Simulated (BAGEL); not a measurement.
# HF/3-21G (density fitting with qzvpp-jkfit) run of C2H5Br (SMILES CCBr)

What is the vertical singlet–triplet gap of C2H5Br at HF/3-21G (density fitting with qzvpp-jkfit)? 

The calculation is run with BAGEL 1.2.2.

3 further runs of the same task are left out: 2 that didn't finish, 1 set aside as unsound or not needed. Runs told in other sessions of the task aren't counted.

**The experiment to reproduce.**

NIST CCCBDB quotes, for the gas: dipole moment 2.03 D.

The runs below are set against these values where they give the same quantity.

**1. Starting point**

C2H5Br: 8 atoms, total charge 0, spin state singlet. As SMILES, `CCBr`. The coordinates come from a PBE0-D4/def2-TZVP relaxation.

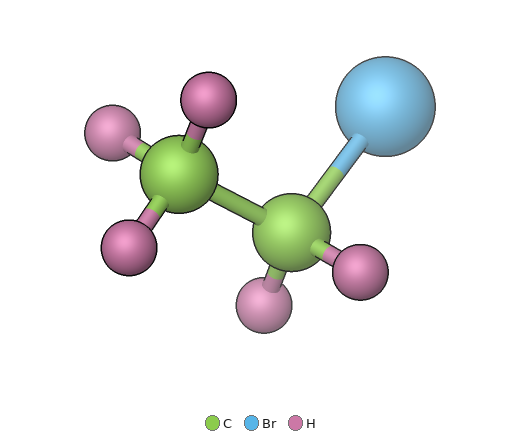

Viewed from a chosen angle; carbon green, bromine blue, hydrogen pink.

**2. The energy at HF/3-21G (density fitting with qzvpp-jkfit)**

File job.json:

```json
{ "bagel": [

{
  "title": "molecule",
  "basis": "3-21g",
  "df_basis": "qzvpp-jkfit",
  "angstrom": true,
  "geometry": [
    { "atom": "C", "xyz": [      -0.429100,       0.590100,      -0.328800 ] },
    { "atom": "C", "xyz": [       0.243000,      -0.639200,       0.222500 ] },
    { "atom": "Br", "xyz": [       1.994500,      -0.223400,       0.972400 ] },
    { "atom": "H", "xyz": [      -1.406200,       0.316400,      -0.739300 ] },
    { "atom": "H", "xyz": [       0.162900,       1.040400,      -1.126700 ] },
    { "atom": "H", "xyz": [      -0.582800,       1.339300,       0.449000 ] },
    { "atom": "H", "xyz": [       0.428800,      -1.390300,      -0.542500 ] },
    { "atom": "H", "xyz": [      -0.318900,      -1.090600,       1.037600 ] }
  ]
},

{ "title": "hf" },

{ "title": "print", "file": "orbitals.molden", "orbitals": true }

]}
```

The run is started by

```console
$ BAGEL_NUM_THREADS=1 BAGEL job.json > job.out
```

Output:

```text
* using 1 threads per process

  ===============================================================
  ===============================================================

  *** Geometry ***

  { "atom" : "C", "xyz" : [     -0.810881,      1.115127,     -0.621342 ] },
  { "atom" : "C", "xyz" : [      0.459203,     -1.207913,      0.420464 ] },
  { "atom" : "Br", "xyz" : [      3.769059,     -0.422165,      1.837570 ] },
  { "atom" : "H", "xyz" : [     -2.657333,      0.597909,     -1.397075 ] },
  { "atom" : "H", "xyz" : [      0.307836,      1.966071,     -2.129154 ] },
  { "atom" : "H", "xyz" : [     -1.101332,      2.530910,      0.848487 ] },
  { "atom" : "H", "xyz" : [      0.810315,     -2.627286,     -1.025176 ] },
  { "atom" : "H", "xyz" : [     -0.602634,     -2.060935,      1.960780 ] },

  Number of auxiliary basis functions:      506

  Since a DF basis is specified, we compute 2- and 3-index integrals:
    o Being stored without compression. Storage requirement is 0.010 GB

  Number of basis functions:       50
  Number of electrons      :       52

    * METHOD: MOLECULE                             0.20

  *** RHF ***

  === Nuclear Repulsion ===
   164.5908385829

      * DIIS with orbital gradients will be used.

  === RHF iteration (3-21g) ===
      0      -2638.22256725          0.01278661           0.05
      1      -2638.26097054          0.00332026           0.05
      2      -2638.26360654          0.00111093           0.05
      3      -2638.26390601          0.00014625           0.05
      4      -2638.26391458          0.00004172           0.05
      5      -2638.26391563          0.00001221           0.05
      6      -2638.26391571          0.00000347           0.05
      7      -2638.26391572          0.00000073           0.05
      8      -2638.26391572          0.00000012           0.05
      9      -2638.26391572          0.00000004           0.05
     10      -2638.26391572          0.00000002           0.05
     11      -2638.26391572          0.00000000           0.05
    * SCF iteration converged.

    * Permanent dipole moment:
           (    0.793697,     0.120787,     0.352673) a.u.

    * METHOD: HF                                   0.73

    * METHOD: PRINT                                0.01

  ===============================================================
```

Wall time 1.1 s (1 thread of Arm Neoverse V1, shared host).

**3. The triplet, same level**

File input.json:

```json
{ "bagel": [

{
  "title": "molecule",
  "basis": "3-21g",
  "df_basis": "qzvpp-jkfit",
  "angstrom": "true",
  "geometry": [
    { "atom": "C", "xyz": [      -0.429100,       0.590100,      -0.328800 ] },
    { "atom": "C", "xyz": [       0.243000,      -0.639200,       0.222500 ] },
    { "atom": "Br", "xyz": [       1.994500,      -0.223400,       0.972400 ] },
    { "atom": "H", "xyz": [      -1.406200,       0.316400,      -0.739300 ] },
    { "atom": "H", "xyz": [       0.162900,       1.040400,      -1.126700 ] },
    { "atom": "H", "xyz": [      -0.582800,       1.339300,       0.449000 ] },
    { "atom": "H", "xyz": [       0.428800,      -1.390300,      -0.542500 ] },
    { "atom": "H", "xyz": [      -0.318900,      -1.090600,       1.037600 ] }
  ]
},

{
  "title": "uhf",
  "charge": 0,
  "nopen": 2
},

{
  "title": "print",
  "file": "orbitals.molden",
  "orbitals": "true"
}

]}
```

The run is started by

```console
$ BAGEL_NUM_THREADS=1 BAGEL input.json > input.out
```

Output:

```text
* using 1 threads per process

  ===============================================================
  ===============================================================

  *** Geometry ***

  { "atom" : "C", "xyz" : [     -0.810881,      1.115127,     -0.621342 ] },
  { "atom" : "C", "xyz" : [      0.459203,     -1.207913,      0.420464 ] },
  { "atom" : "Br", "xyz" : [      3.769059,     -0.422165,      1.837570 ] },
  { "atom" : "H", "xyz" : [     -2.657333,      0.597909,     -1.397075 ] },
  { "atom" : "H", "xyz" : [      0.307836,      1.966071,     -2.129154 ] },
  { "atom" : "H", "xyz" : [     -1.101332,      2.530910,      0.848487 ] },
  { "atom" : "H", "xyz" : [      0.810315,     -2.627286,     -1.025176 ] },
  { "atom" : "H", "xyz" : [     -0.602634,     -2.060935,      1.960780 ] },

  Number of auxiliary basis functions:      506

  Since a DF basis is specified, we compute 2- and 3-index integrals:
    o Being stored without compression. Storage requirement is 0.010 GB

  Number of basis functions:       50
  Number of electrons      :       52

    * METHOD: MOLECULE                             0.20

  *** Open-shell HF ***

  === Nuclear Repulsion ===
   164.5908385829

      * DIIS with orbital gradients will be used.

  === UHF iteration (3-21g) ===
      0      -2637.96807208          0.02825975           0.10
      1      -2638.03289288          0.00772760           0.10
      2      -2638.04609897          0.00427186           0.10
      3      -2638.04990565          0.00213837           0.10
      4      -2638.05233636          0.00059302           0.10
      5      -2638.05258696          0.00012537           0.10
      6      -2638.05261456          0.00004197           0.10
      7      -2638.05262126          0.00002405           0.10
      8      -2638.05262438          0.00001015           0.10
      9      -2638.05262532          0.00000504           0.10
     10      -2638.05262546          0.00000183           0.10
     11      -2638.05262548          0.00000071           0.10
     12      -2638.05262548          0.00000029           0.10
     13      -2638.05262548          0.00000012           0.10
     14      -2638.05262548          0.00000006           0.10
     15      -2638.05262548          0.00000003           0.10
     16      -2638.05262548          0.00000002           0.10
     17      -2638.05262548          0.00000001           0.10
     18      -2638.05262548          0.00000001           0.10
     19      -2638.05262548          0.00000001           0.10
     20      -2638.05262548          0.00000001           0.10
     21      -2638.05262548          0.00000001           0.10
     22      -2638.05262548          0.00000001           0.10
     23      -2638.05262548          0.00000001           0.10
     24      -2638.05262548          0.00000001           0.10
    * SCF iteration converged.

    * S^2 (UHF) is 2.0085

    * Permanent dipole moment:
           (   -0.111265,     0.028312,    -0.058004) a.u.

    * METHOD: UHF                                  2.64

    * METHOD: PRINT                                0.01

  ===============================================================
```

Run time: 3 s. Hardware: 1 thread of Arm Neoverse V1, shared host.

**4. What came out**

At HF/3-21G (density fitting with qzvpp-jkfit):

| quantity | value |
| --- | --- |
| singlet: total energy | -2638.26392 Eh |
| singlet: dipole moment | 2.23 D |
| singlet: HOMO energy | -10.46 eV |
| singlet: LUMO energy | 4.81 eV |
| singlet: HOMO–LUMO gap | 15.27 eV |
| triplet: total energy | -2638.05263 Eh |
| triplet: dipole moment | 0.33 D |
| triplet: ⟨S²⟩ | 2.009 |
| vertical energy of the triplet above the singlet | 5.750 eV |

**Reading.** At this shape the triplet lies 5.75 eV (555 kJ/mol) above the singlet. At HF/3-21G: Experiment gives 2.03 D for the dipole moment (NIST CCCBDB), so the computed value is 0.20 D (10 %) too high.
